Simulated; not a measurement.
# AlN (P6_3mc): F_N, q = +1, part 2 of 2

Aim: the structure, spin and electronic states of F_N in AlN (P6_3mc) with charge +1. The model is a cell of 72 host atoms with 1 N taken out and 1 F put in.

Plane-wave PAW DFT, r2SCAN; relaxation and single points of a defect supercell at fixed charge in a uniform background.

So far: The starting structure; Relaxing the atoms, r2SCAN.

## (2) Relaxing the atoms, r2SCAN (continued)

Level of this step: plane-wave PAW DFT, r2SCAN; relaxation of all atoms of a defect supercell at fixed charge in a uniform background; PAW set soft_1.

The steps of the relaxation:

```csv
step,energy less that of the first step (eV),largest force component (eV/Å)
1,0.0000,4.2511
2,-2.3031,1.9062
3,-3.3336,1.2856
4,-3.6384,0.8049
5,-3.7758,0.6804
6,-3.8850,0.1984
7,-3.9002,0.1369
8,-3.9038,0.1969
9,-3.9083,0.0618
10,-3.9098,0.0213
11,-3.9099,0.0087
```

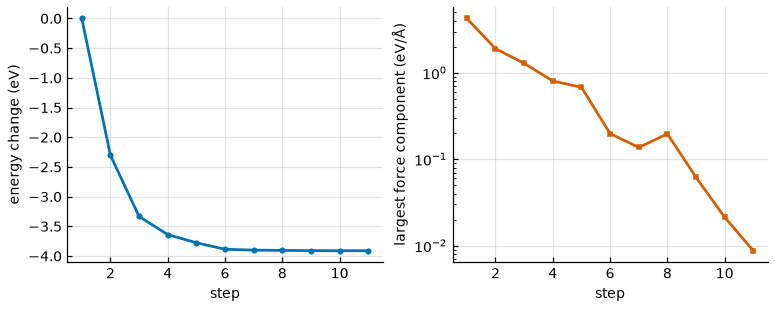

Energy and largest force along the relaxation.

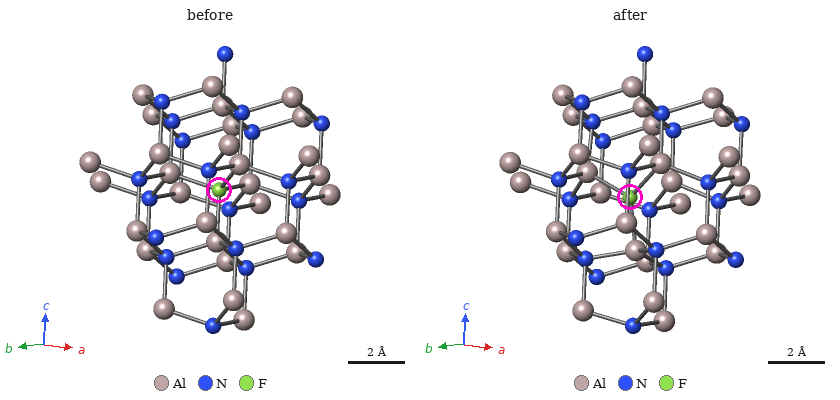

Before and after: the atoms that start within 5 Å of the centre. F35, which moves most, is ringed if it is among them.

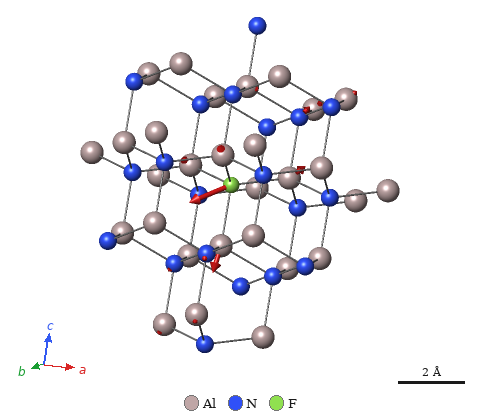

Displacements in the relaxation from the typed sites near the centre, exaggerated, the mean shift taken out; the longest in the cell stands for 0.66 Å.

The atoms that moved most (Å, from the sites as typed, ahead of the random displacement, the mean shift of all atoms taken out):

```csv
atom,dx,dy,dz,length
F35,-0.462,-0.304,-0.361,0.660
Al33,-0.035,-0.026,-0.303,0.306
Al58,0.109,0.079,0.136,0.191
Al26,-0.003,-0.126,0.042,0.133
N64,0.065,0.038,0.105,0.129
Al34,-0.083,0.062,0.051,0.115
Al69,0.022,0.042,0.047,0.066
Al61,0.046,0.001,0.045,0.064
```

The largest force component ends at 0.0087 eV/Å, within the tolerance of 0.02 eV/Å. The energy fell by 3.91 eV, counted from the randomly displaced start.

Neighbours of F35 at the end:

```csv
atom,distance (Å)
Al33,1.911
Al26,1.951
Al34,1.994
N3,2.665
N11,2.690
N28,2.695
Al58,2.707
N36,2.722
```

## (3) Levels and charges at this geometry

The relaxed structure is kept and the sampling changed to a 2×2×2 shifted mesh. This run also reports how far each state near the gap is spread, and the spin density at the nuclei.

The sampling is now a 2×2×2 shifted mesh.

The input, qp1_M1.point/input.yaml:

```yaml
crystal:
  checkpoint: "../qp1_M1.relax.run"
  host: checkpoint
total_charge: 1
basis:
  ecutwfc: 500
  xc_grid: 2
hamiltonian:
  xc: r2scan
  pseudopotentials: { kind: paw, paw: { folder: soft_1 } }
kpoints:
  mp_grid: { grid: [2, 2, 2], shift: [0.5, 0.5, 0.5] }
magnetization:
  spin_polarized: true
  initial_magnetization: 1
  spin_locking: { lock_magnetization: hard }
scf:
  occupations: { method: fermi_dirac, width: 0.01 }
  max_iter: 80
output:
  forces: true
  eigenvalues: true
  charged_corrections:
    epsilon: [4.49, 4.49, 4.72]
    static_epsilon: [8.15, 8.15, 9.65]
    defect_position: [0.555556, 0.444444, 0.440398]
  eigenstates: { localisation: true }
  populations: true
  efg: {}
checkpoint:
  read: "../qp1_M1.relax.run"
  write: "../qp1_M1.point.run"
  compress: false
  write_wavefunctions: false
  write_every: 100000
```

The run is started by

```
> dft run input.yaml --threads 4 --pin off --max-ram 7536MiB --backend cpu --events-out ev --progress --plain --runs-dir out
```

Numbers of over 12 decimals in the logs are rounded to 6 here.

Output:

```text
[...]
crystal.checkpoint: the structure is that of <dir>, a `relax` run, at its step 11: its result, under r2scan at a charge of 1 e; 72 atoms read, 0 with a starting moment; crystal.structure_sha256 for this input is
[...]
Crystal: 72 atoms, lattice volume = 748.907 Å³
Basis set: ecut = 500 eV, 18913 PW (Γ), exchange–correlation on 144×144×150 points (8 copies of the dense FFT grid, shifted against one another)
Bands: 217, of which v1, the nominal top of the filled ones, is band 145 counted from 1 (144 counted from 0)
Symmetry: 1 space group operations
[...]
k-points: 4 of 8 (time reversal used)
[...]
Stability of the state it starts from, as read at its close in the collinear treatment: not read, because the mixer in use, unlike msr1, does not test its closes by its own steps (another_mixer); its run was given moments
Starting moments: Σ|m| = 1 μB on 72 of 72 sites; this step starts from the density that it was given
[...]
SCF iter   9: F=-33855.550328 eV  HF=-33855.550328 eV  |F-HF|=1.28e-9  |Δ(HF+E_count)|=   1.13e-8  Δρ=7.37e-7 (↑7.31e-7 ↓7.37e-7)  dr2=1.34e-8  dr2_τ=1.22e-10  dr2_m=3.26e-10  M=1.000 μB ∫|m|=1.076 μB  ethr=2.16e-11  ⟨swp⟩=3.4  Hψ=3786  notcnv=0
SCF 1 converged in 9 iterations: F = -33855.550328 eV  dr2 = 1.34e-8
[...]
this state was not tested for a lower state beside it, because the mixer in use, unlike msr1, does not test its closes by its own steps (another_mixer; see scf.mixing.algorithm and scf.lower_state_search)
SCF converged after 9 iterations
Magnetization: 1.0000 μB (145.0000 up, 144.0000 down)
Absolute magnetization: 1.0818 μB (∫|ρ↑−ρ↓|, with the PAW one-centre terms)
[...]
Per-site moments (μB) at R_I (Å): [(-5.2403706982369165e-5, 0.775288), (-1.825337283502412e-5, 0.777239), (0.00433133, 0.764266), [... 69 left out ...]
Free energy (F): -33855.550328 eV
[...]
Internal energy: -33855.550328 eV  (E = F + TS)
E sigma→0 (E₀):  -33855.550328 eV
Fermi energy:    10.335463 (↑ 10.919590, ↓ 8.888349) eV
[...]
--- Forces (eV/Å), atoms counted from 1 ---
  atom   1  Al     0.02678110    -0.01486582    -0.02241242
  atom   2  Al    -0.02108259     0.01542385    -0.02039885
  [... 23 atoms left out ...]
  atom  26  Al    -0.02191384    -0.01602464    -0.00537011
  atom  27  N      0.04478966    -0.02571473     0.02688722
  [... 4 atoms left out ...]
  atom  32  N     -0.02249992     0.03014318     0.01783968
  atom  33  Al     0.03096004    -0.01919429    -0.01974038
  atom  34  Al    -0.04439641     0.00405234    -0.04230004
  atom  35  F      0.00559917     0.03423117    -0.00831301
  [... 1 atom left out ...]
  atom  37  Al     0.01935723    -0.02395994     0.00240539
  [... 2 atoms left out ...]
  atom  40  N     -0.02225406     0.02353239     0.01258227
  [... 17 atoms left out ...]
  atom  58  Al     0.01961028     0.02769184    -0.01857691
  [... 1 atom left out ...]
  atom  60  N     -0.04771999     0.01526982     0.01015456
  [... 12 atoms left out ...]
  max |Σ_I F_I| component: 1.24e-2 eV/Å
--- PAW observables at the nuclei: V_zz in 10²¹ V/m², potentials from the cell's mean, atoms counted from 1 ---
  [... 50 lines on atoms farther from the defect left out ...]
  atom  26  Al V_zz =    +6.135001   η = 0.1310   by run symmetry: allowed
            electrostatic potential = -1229.968244 V   contact ρ = 10108.557864 e/Å³   contact ρ_s (e/Å³): all electrons +0.131164, valence +0.128166
  atom  27  N  V_zz =    +0.545061   η = 0.2955   by run symmetry: allowed
[...]
atom  32  N  V_zz =    +0.671343   η = 0.4148   by run symmetry: allowed
[...]
atom  33  Al V_zz =    +7.279737   η = 0.0842   by run symmetry: allowed
[...]
atom  34  Al V_zz =    +6.024033   η = 0.0882   by run symmetry: allowed
[...]
atom  35  F  V_zz =   -10.011636   η = 0.1530   by run symmetry: allowed
[...]
atom  37  Al V_zz =    +0.864353   η = 0.7758   by run symmetry: allowed
[...]
atom  40  N  V_zz =    +0.671106   η = 0.2810   by run symmetry: allowed
[...]
atom  58  Al V_zz =    +3.197534   η = 0.0955   by run symmetry: allowed
[...]
atom  60  N  V_zz =    -0.471614   η = 0.8635   by run symmetry: allowed
[...]
F Makov-Payne    = n/a  (the rows are of the electrons' constant alone; dft place-levels tells what screens the charge)
[...]
--- Band table (eV; the first three rows and the last of 8) ---
[...]
[... further k-points left out ...]
--- Löwdin populations: 72 sites ---
  site symbol       q [e]    m [muB]
     0     Al      1.8510     0.0001
     1     Al      1.8552     0.0000
  [... 23 atoms left out ...]
    25     Al      1.8333     0.0680
    26      N      6.0601     0.0107
  [... 4 atoms left out ...]
    31      N      6.0528     0.0249
    32     Al      1.7950     0.0116
    33     Al      1.8541     0.0965
    34      F      7.4310     0.0533
  [... 1 atom left out ...]
    36     Al      1.8806     0.0170
  [... 2 atoms left out ...]
    39      N      6.0540     0.0300
  [... 17 atoms left out ...]
    57     Al      2.1002     0.4323
  [... 1 atom left out ...]
    59      N      6.0609     0.0061
  [... 12 atoms left out ...]
  spilling = 0.008326 (of n_electrons = 289.000000)
```

It took 3.1 min on 4 threads of Arm Neoverse V1, shared host; peak memory 4.6 GiB.

Reading the cycles: dr2 is the Hartree energy of the density residual (eV), the measure of convergence; HF is the Harris–Foulkes estimate of the energy, which meets the free energy F at convergence.

Under r2SCAN at a 2×2×2 shifted mesh the largest force component on this structure is 0.06 eV/Å.

States next to the filling edge at the first k-point, on the run's own zero (eigenstates.tsv). The participation number counts the atoms that a state is spread over, of 72; bands count from 0.

```csv
spin,band,energy (eV),occupation,participation,largest share on,share
down,138,6.335,1.00,39.3,N31,0.05
down,139,6.338,1.00,38.6,N15,0.05
down,140,6.495,1.00,38.8,N39,0.06
down,141,6.522,1.00,40.1,N23,0.05
down,142,6.590,1.00,37.6,N23,0.04
down,143,6.691,1.00,39.6,N51,0.04
down,144,11.209,0.00,10.6,Al58,0.22
down,145,12.780,0.00,45.0,Al58,0.06
down,146,12.845,0.00,55.7,Al34,0.04
down,147,12.971,0.00,65.6,Al58,0.03
down,148,13.071,0.00,59.7,Al58,0.04
up,139,6.329,1.00,38.3,N31,0.06
up,140,6.482,1.00,38.9,N39,0.06
up,141,6.515,1.00,39.6,N23,0.05
up,142,6.583,1.00,37.4,N23,0.05
up,143,6.682,1.00,39.2,N51,0.04
up,144,9.602,1.00,7.4,Al58,0.30
up,145,12.312,0.00,16.4,Al58,0.15
up,146,12.752,0.00,40.7,Al58,0.07
up,147,12.865,0.00,58.0,Al34,0.04
up,148,12.953,0.00,60.3,Al26,0.03
up,149,13.029,0.00,67.1,F35,0.02
```

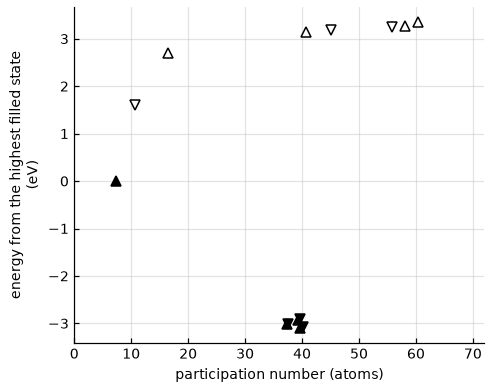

States next to the filling edge at the first k-point: energy against spread. Filled marks are occupied, open marks empty; triangles up and down are the spins.

Under r2SCAN at the first k-point of a 2×2×2 shifted mesh, the highest filled state is spin up, spread over 7 of 72 atoms, and the lowest empty one, 1.61 eV above it, is spin down, spread over 11 of 72 atoms.

Valence electrons by atom (Löwdin), nearest atoms first, with the excess over far atoms of the same element, which can also hold differences between inequivalent host sites (the log counts sites from 0):

| atom | distance from the centre (Å) | electrons | excess |
| --- | --- | --- | --- |
| F35 | 0.66 | 7.431 | - |
| Al34 | 2.00 | 1.854 | -0.002 |
| Al26 | 2.02 | 1.833 | -0.023 |
| Al58 | 2.06 | 2.100 | 0.244 |
| Al33 | 2.21 | 1.795 | -0.061 |
| N60 | 3.05 | 6.061 | -0.002 |
| N32 | 3.06 | 6.053 | -0.010 |
| N40 | 3.07 | 6.054 | -0.009 |

The largest moments in the atoms' spheres: F35 0.06, N64 0.06, Al58 0.05, N67 0.03, N59 0.03, N40 0.02 μB.

Isotropic hyperfine couplings from the contact spin densities (Fermi contact term with core polarisation, no dipolar part), the largest:

| atom | isotope | distance from the centre (Å) | contact spin density (e/Å³) | A (MHz) |
| --- | --- | --- | --- | --- |
| F35 | 19F | 0.66 | 2.66 | 1656.6 |
| Al58 | 27Al | 2.06 | 2.57 | 443.2 |
| Al34 | 27Al | 2.00 | 0.244 | 42.2 |
| N64 | 14N | 3.19 | 0.534 | 25.6 |
| Al26 | 27Al | 2.02 | 0.131 | 22.7 |
| Al18 | 27Al | 4.78 | 0.0983 | 17.0 |
| Al10 | 27Al | 4.78 | 0.0918 | 15.9 |
| N67 | 14N | 3.12 | 0.312 | 14.9 |
| Al42 | 27Al | 4.78 | 0.0759 | 13.1 |
| N59 | 14N | 3.11 | 0.270 | 12.9 |

From the caveats of place-levels on the r2SCAN run of this state at a 2×2×2 shifted mesh, each cut to its opening words:

- charge +1 (1 μB): its displacements don't fall off away from the defect: farther atoms stand 0.015 Å off the host's places
- charge +1 (1 μB): flagged: stability check not made

## (4) Results

```json
{"charge": "+1", "total moment": "1.00 μB, locked in the input", "energy gained in the first finished relaxation of this state as set up": "3.91 eV, from the randomly displaced start", "largest displacement from the ideal sites": "0.66 Å", "neighbours of F35": "Al 1.91, Al 1.95, Al 1.99, N 2.66, N 2.69, N 2.70, Al 2.71, N 2.72 Å", "move of F35 off its site": "0.66 Å", "highest filled state at the first k-point": "spin up, spread over 7 of 72 atoms", "lowest empty state at the first k-point": "1.61 eV above it, spin down, spread over 11 of 72 atoms", "largest contact hyperfine coupling": "1657 MHz (19F, F35)"}
```

**Reading.** At charge +1 the cell relaxes by 3.91 eV from its start (a figure that depends in part on that start) in its first finished relaxation; after the last one (r2SCAN) atoms stand up to 0.66 Å from the ideal sites; at the first k-point the highest filled state is spread over 7 of 72 atoms and the lowest empty one lies 1.61 eV above it. place-levels (r2SCAN) holds charge +1 at 1 μB, and puts (+2/+1) at 3.17 eV (no change of the lowest state) and (+1/0) at 2.92 eV (no change of the lowest state) above the valence top, with a gap of 4.88 eV. The energy fell by 3.910 eV from the randomly displaced start; against the sites as typed, F35 ends farthest off, by 0.66 Å, once the mean shift is taken out. F35 ends 0.66 Å from where it was put, so the defect's name tells the start alone. Against a neutral run at the same places, place-levels reads the difference in charge as narrow (1.04 Å where it is widest against the cell, wide from 1.40 Å); the carrier so read can be that of either run. What this leaves open: r2SCAN makes the gap too small and tends to spread out bound carriers.

[Logs are printed without paths, hosts, clocks, repeated set-up lines and the standing remarks that a program may print on its own settings, such as how far it seeks lower states.]

[Hosts, paths, dates, database ids (printed as entryN), source tags and the programs' standing remarks are cut or masked in the printed files.]

[A defect's name tells the site on which it was built; relaxed atoms can leave that site.]

[For some hosts the program warned that the k-mesh of the response run may be too coarse for force constants and the static dielectric constant; such warnings are not shown here.]
